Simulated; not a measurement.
# AlCl3 (singlet): correlated methods under varied settings at a displaced geometry (v1)

Aim: run AlCl3 (singlet) at one geometry under a spread of methods and options, and see what each costs and gives.

The runs use an electronic-structure code, Gaussian basis; the settings change from run to run.

10 further runs of the same task are left out: 6 that didn't finish, 4 set aside as unsound or not needed.

## Step 1: The system

The geometry is a PBE0/def2-TZVP stationary point (not a proven minimum) with its atoms shifted at random (size 0.040 Å).

4 atoms, charge 0, spin multiplicity 1.

Atoms are counted from 1 here; the program's logs count them from 0.

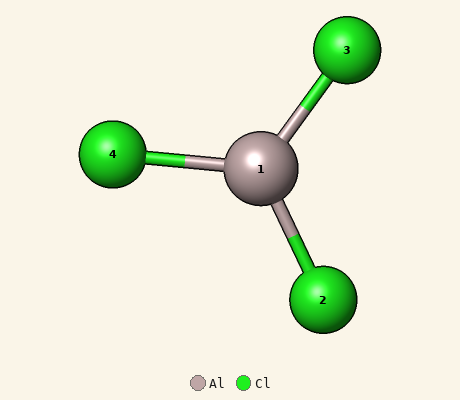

The geometry (aluminium light grey, chlorine green); atoms are numbered from 1 in the order of the file.

## Step 2: HF/6-31G

in.yaml reads:

```yaml
crystal:
  periodic: [false, false, false]
  atoms:
    - {symbol: Al, position_ang: [0.002486, -0.001962, 0.023633]}
    - {symbol: Cl, position_ang: [2.071373, -0.005019, 0.015979]}
    - {symbol: Cl, position_ang: [-0.996573, 1.827096, -0.033834]}
    - {symbol: Cl, position_ang: [-1.076692, -1.820583, -0.000131]}
basis:
  gaussian: {orbitals: 6-31G, fitting: {mean_field: def2-universal-jkfit}}
magnetization: {spin_polarized: true, initial_magnetization: 0}
hamiltonian: {xc: hf}
scf: {lower_state_search: off}
output: {forces: true, orbitals: {seedname: orbitals}}
```

Launch:

```
dft run in.yaml --threads 1 --pin off --events-out ev --progress --plain --max-ram 2393MiB
```

Output:

```text
Functional definition: HF
  name "HF"
  cite "Fock, Z. Phys. 61, 126 (1930) doi:10.1007/BF01340294"
  parent pbe
  exchange = exact_x
  correlation = 0
these checks for a lower state are left out or cut short: stability, starts, cluster_reference, orbital_swaps, neighbouring_geometries, increment
512 factors; integrals over basis functions are off by at most 4.3e-4 eV
mean field evaluation 1: about -44093.7846 eV, gradient 1.2e1 eV
mean field evaluation 2: about -44094.9892 eV, gradient 3.8e0 eV
mean field evaluation 4: about -44095.0860 eV, gradient 9.0e-2 eV
mean field -44095.08613989 eV, -1620.4645269183 hartree, gradient 1.7e-6 eV, S^2 0.000000; 0 other end points of the search recorded, 0 dependent functions left out
the calculation of the forces begins
reference -44095.08613989 eV, -1620.4645269183 hartree; 32, 32 occupied and 20, 20 virtual orbitals, 512 factors
Total energy: -44095.08613989 eV, -1620.4645269183 hartree
Atom 0 at     0.002486    -0.001962     0.023633 Å, force    -0.608827    -0.472004    -0.041256 eV/Å
Atom 1 at     2.071373    -0.005019     0.015979 Å, force     1.836859    -0.058140     0.027426 eV/Å
Atom 2 at    -0.996573     1.827096    -0.033834 Å, force    -0.772366     1.282748    -0.008266 eV/Å
Atom 3 at    -1.076692    -1.820583    -0.000131 Å, force    -0.455666    -0.752603     0.022096 eV/Å
Dipole moment:     0.015112     0.003982     0.039866 e Å
Checks for a lower state left out: stability, starts, cluster_reference, orbital_swaps, neighbouring_geometries, increment
```

Run time: 0.54 s. Hardware: 1 thread of Arm Neoverse V1, shared host.

From the report: ⟨S²⟩ of the determinant 0.000 (pure singlet: 0.00).

## Step 3: BCCD on RHF/6-31G

in.yaml reads:

```yaml
crystal:
  periodic: [false, false, false]
  atoms:
    - {symbol: Al, position_ang: [0.002486, -0.001962, 0.023633]}
    - {symbol: Cl, position_ang: [2.071373, -0.005019, 0.015979]}
    - {symbol: Cl, position_ang: [-0.996573, 1.827096, -0.033834]}
    - {symbol: Cl, position_ang: [-1.076692, -1.820583, -0.000131]}
basis:
  gaussian: {orbitals: 6-31G}
magnetization: {spin_polarized: false}
correlation: {method: bccd, electrons: outside_noble_gas}
accuracy: high
scf: {lower_state_search: off}
```

Same command.

Output:

```text
Functional definition: HF
  name "HF"
  cite "Fock, Z. Phys. 61, 126 (1930) doi:10.1007/BF01340294"
  parent pbe
  exchange = exact_x
  correlation = 0
these checks for a lower state are left out or cut short: stability, starts, cluster_reference, orbital_swaps, neighbouring_geometries, increment
1132 factors; integrals over basis functions are off by at most 4.1e-9 eV
mean field evaluation 1: about -44093.7764 eV, gradient 1.7e1 eV
mean field evaluation 2: about -44093.7843 eV, gradient 1.7e1 eV
mean field evaluation 4: about -44095.0833 eV, gradient 7.9e-1 eV
mean field evaluation 8: about -44095.0877 eV, gradient 2.3e-6 eV
mean field -44095.08770312 eV, -1620.4645843656 hartree, gradient 2.2e-8 eV, S^2 0.000000; 0 other end points of the search recorded, 0 dependent functions left out
20 core orbitals not correlated: weight in the atoms' cores, before any rotation towards them, 1.000 or more for the frozen orbitals, at most 0.000 for the correlated occupied ones
reference -44095.08770312 eV, -1620.4645843656 hartree; 12, 12 occupied and 20, 20 virtual orbitals, 1132 factors
second order -4.08639534 eV of doubles, -0.00000000 eV of singles
cycle   1  -4.40250081 eV  change   -3.2e-1 eV  update   7.4e-2
cycle   2  -4.53799076 eV  change   -1.4e-1 eV  update   1.9e-2
cycle   3  -4.56572757 eV  change   -2.8e-2 eV  update   9.5e-3
cycle   4  -4.56448470 eV  change    1.2e-3 eV  update   1.7e-3
cycle   5  -4.56365651 eV  change    8.3e-4 eV  update   5.0e-4
cycle   6  -4.56352783 eV  change    1.3e-4 eV  update   1.5e-4
cycle   7  -4.56348858 eV  change    3.9e-5 eV  update   3.3e-5
cycle   8  -4.56348422 eV  change    4.4e-6 eV  update   8.5e-6
cycle   9  -4.56348686 eV  change   -2.6e-6 eV  update   2.2e-6
cycle  10  -4.56348700 eV  change   -1.4e-7 eV  update   5.9e-7
cycle  11  -4.56348712 eV  change   -1.2e-7 eV  update   1.9e-7
cycle  12  -4.56348714 eV  change   -2.1e-8 eV  update   6.2e-8
cycle  13  -4.56348719 eV  change   -4.9e-8 eV  update   2.8e-8
cycle  14  -4.56348720 eV  change   -9.8e-9 eV  update   1.6e-8
cycle  15  -4.56348671 eV  change    4.9e-7 eV  update   9.6e-8
cycle  16  -4.56348667 eV  change    4.3e-8 eV  update   2.6e-8
cycle  17  -4.56348665 eV  change    2.4e-8 eV  update   8.0e-9
cycle  18  -4.56348665 eV  change   7.2e-10 eV  update   2.1e-9
Total energy: -44099.65118976 eV, -1620.6322894066 hartree
Checks for a lower state left out: stability, starts, cluster_reference, orbital_swaps, neighbouring_geometries, increment
```

Run time: 2.3 s. Hardware: 1 thread of Arm Neoverse V1, shared host.

From the report: correlation -4.5635 eV; largest double amplitude 0.02.

## Step 4: MP2 on RHF/6-31G

in.yaml, as its differences from that of step 3:

```diff
@@ -10,4 +10,2 @@
 magnetization: {spin_polarized: false}
-correlation: {method: bccd, electrons: outside_noble_gas}
-accuracy: high
-scf: {lower_state_search: off}
+correlation: {method: mp2, electrons: outside_noble_gas}
```

The command is unchanged.

Output:

```text
Functional definition: HF
  name "HF"
  cite "Fock, Z. Phys. 61, 126 (1930) doi:10.1007/BF01340294"
  parent pbe
  exchange = exact_x
  correlation = 0
558 factors; integrals over basis functions are off by at most 5.6e-5 eV
mean field evaluation 1: about -44093.7799 eV, gradient 1.7e1 eV
mean field evaluation 2: about -44093.7838 eV, gradient 1.7e1 eV
mean field evaluation 4: about -44095.0832 eV, gradient 7.9e-1 eV
mean field evaluation 8: about -44095.0873 eV, gradient 2.0e-6 eV
mean field -44095.08730270 eV, -1620.4645696506 hartree, gradient 2.2e-6 eV, S^2 0.000000; 0 other end points of the search recorded, 0 dependent functions left out
20 core orbitals not correlated: weight in the atoms' cores, before any rotation towards them, 1.000 or more for the frozen orbitals, at most 0.000 for the correlated occupied ones
reference -44095.08730270 eV, -1620.4645696506 hartree; 12, 12 occupied and 20, 20 virtual orbitals, 558 factors
second order -4.08634280 eV of doubles, -0.00000000 eV of singles
Total energy: -44099.17364550 eV, -1620.6147399785 hartree
```

Wall time 0.6 s (1 thread of Arm Neoverse V1, shared host).

## Step 5: BCCD on UHF/STO-3G

in.yaml, as its differences from that of step 4:

```diff
@@ -8,4 +8,5 @@
 basis:
-  gaussian: {orbitals: 6-31G}
-magnetization: {spin_polarized: false}
-correlation: {method: mp2, electrons: outside_noble_gas}
+  gaussian: {orbitals: STO-3G, fitting: {mean_field: def2-universal-jkfit}}
+magnetization: {spin_polarized: true, initial_magnetization: 0}
+correlation: {method: bccd, electrons: outside_noble_gas}
+output: {forces: true}
```

Launched as before.

Output:

```text
Functional definition: HF
  name "HF"
  cite "Fock, Z. Phys. 61, 126 (1930) doi:10.1007/BF01340294"
  parent pbe
  exchange = exact_x
  correlation = 0
512 factors; integrals over basis functions are off by at most 9.1e-3 eV
mean field evaluation 1: about -43617.8349 eV, gradient 1.7e1 eV
mean field evaluation 2: about -43620.4817 eV, gradient 3.2e0 eV
mean field evaluation 4: about -43620.5430 eV, gradient 4.3e-2 eV
mean field evaluation 8: about -43620.4818 eV, gradient 3.2e0 eV
mean field -43620.54298621 eV, -1603.0253876773 hartree, gradient 1.5e-6 eV, S^2 0.000000; 0 other end points of the search recorded, 0 dependent functions left out
20 core orbitals not correlated: weight in the atoms' cores, before any rotation towards them, 0.999 or more for the frozen orbitals, at most 0.000 for the correlated occupied ones
reference -43620.54298621 eV, -1603.0253876773 hartree; 12, 12 occupied and 4, 4 virtual orbitals, 512 factors
second order -0.91312771 eV of doubles, -0.00000000 eV of singles
cycle   1  -1.03048901 eV  change   -1.2e-1 eV  update   5.0e-2
cycle   2  -1.09810256 eV  change   -6.8e-2 eV  update   1.3e-2
cycle   3  -1.10590129 eV  change   -7.8e-3 eV  update   5.1e-3
cycle   4  -1.10576194 eV  change    1.4e-4 eV  update   9.3e-4
cycle   5  -1.10560469 eV  change    1.6e-4 eV  update   2.4e-4
cycle   6  -1.10554475 eV  change    6.0e-5 eV  update   7.6e-5
cycle   7  -1.10552135 eV  change    2.3e-5 eV  update   1.3e-5
cycle   8  -1.10552002 eV  change    1.3e-6 eV  update   3.7e-6
the calculation of the forces begins
Total energy: -43621.64850623 eV, -1603.0660147886 hartree
Atom 0 at     0.002486    -0.001962     0.023633 Å, force    -0.611933    -0.451736    -0.127074 eV/Å
Atom 1 at     2.071373    -0.005019     0.015979 Å, force    -0.193117    -0.056205     0.034515 eV/Å
Atom 2 at    -0.996573     1.827096    -0.033834 Å, force     0.207831    -0.511067     0.047707 eV/Å
Atom 3 at    -1.076692    -1.820583    -0.000131 Å, force     0.597218     1.019007     0.044852 eV/Å
Dipole moment:     0.008383    -0.002031     0.041467 e Å
```

It took 1.4 s on 1 thread of Arm Neoverse V1, shared host.

From the report: ⟨S²⟩ of the determinant 0.000 (pure singlet: 0.00); correlation -1.1055 eV; largest double amplitude 0.04.

## Step 6: BCCD on RHF/STO-3G

in.yaml, as its differences from that of step 5:

```diff
@@ -8,4 +8,4 @@
 basis:
-  gaussian: {orbitals: STO-3G, fitting: {mean_field: def2-universal-jkfit}}
-magnetization: {spin_polarized: true, initial_magnetization: 0}
+  gaussian: {orbitals: STO-3G}
+magnetization: {spin_polarized: false}
 correlation: {method: bccd, electrons: outside_noble_gas}
```

Same command.

Output:

```text
Functional definition: HF
  name "HF"
  cite "Fock, Z. Phys. 61, 126 (1930) doi:10.1007/BF01340294"
  parent pbe
  exchange = exact_x
  correlation = 0
380 factors; integrals over basis functions are off by at most 9.9e-6 eV
mean field evaluation 1: about -43617.7935 eV, gradient 2.4e1 eV
mean field evaluation 2: about -43617.8030 eV, gradient 2.4e1 eV
mean field evaluation 4: about -43620.5153 eV, gradient 4.7e-1 eV
mean field evaluation 8: about -43620.5160 eV, gradient 8.8e-7 eV
mean field -43620.51598478 eV, -1603.0243953930 hartree, gradient 5.1e-6 eV, S^2 0.000000; 0 other end points of the search recorded, 0 dependent functions left out
20 core orbitals not correlated: weight in the atoms' cores, before any rotation towards them, 0.999 or more for the frozen orbitals, at most 0.000 for the correlated occupied ones
reference -43620.51598478 eV, -1603.0243953930 hartree; 12, 12 occupied and 4, 4 virtual orbitals, 380 factors
second order -0.91318776 eV of doubles, -0.00000000 eV of singles
cycle   1  -1.03053018 eV  change   -1.2e-1 eV  update   5.0e-2
cycle   2  -1.09815324 eV  change   -6.8e-2 eV  update   1.3e-2
cycle   3  -1.10601882 eV  change   -7.9e-3 eV  update   5.1e-3
cycle   4  -1.10579253 eV  change    2.3e-4 eV  update   9.2e-4
cycle   5  -1.10562382 eV  change    1.7e-4 eV  update   2.4e-4
cycle   6  -1.10558418 eV  change    4.0e-5 eV  update   7.5e-5
cycle   7  -1.10556152 eV  change    2.3e-5 eV  update   1.3e-5
cycle   8  -1.10556041 eV  change    1.1e-6 eV  update   3.4e-6
the calculation of the forces begins
Total energy: -43621.62154519 eV, -1603.0650239886 hartree
Atom 0 at     0.002486    -0.001962     0.023633 Å, force    -0.611868    -0.451682    -0.127076 eV/Å
Atom 1 at     2.071373    -0.005019     0.015979 Å, force    -0.193220    -0.056215     0.034515 eV/Å
Atom 2 at    -0.996573     1.827096    -0.033834 Å, force     0.207857    -0.511137     0.047709 eV/Å
Atom 3 at    -1.076692    -1.820583    -0.000131 Å, force     0.597232     1.019034     0.044852 eV/Å
Dipole moment:     0.008383    -0.002030     0.041466 e Å
```

Wall time 0.66 s (1 thread of Arm Neoverse V1, shared host).

From the report: correlation -1.1056 eV; largest double amplitude 0.04.

[end of part 1 of 2]
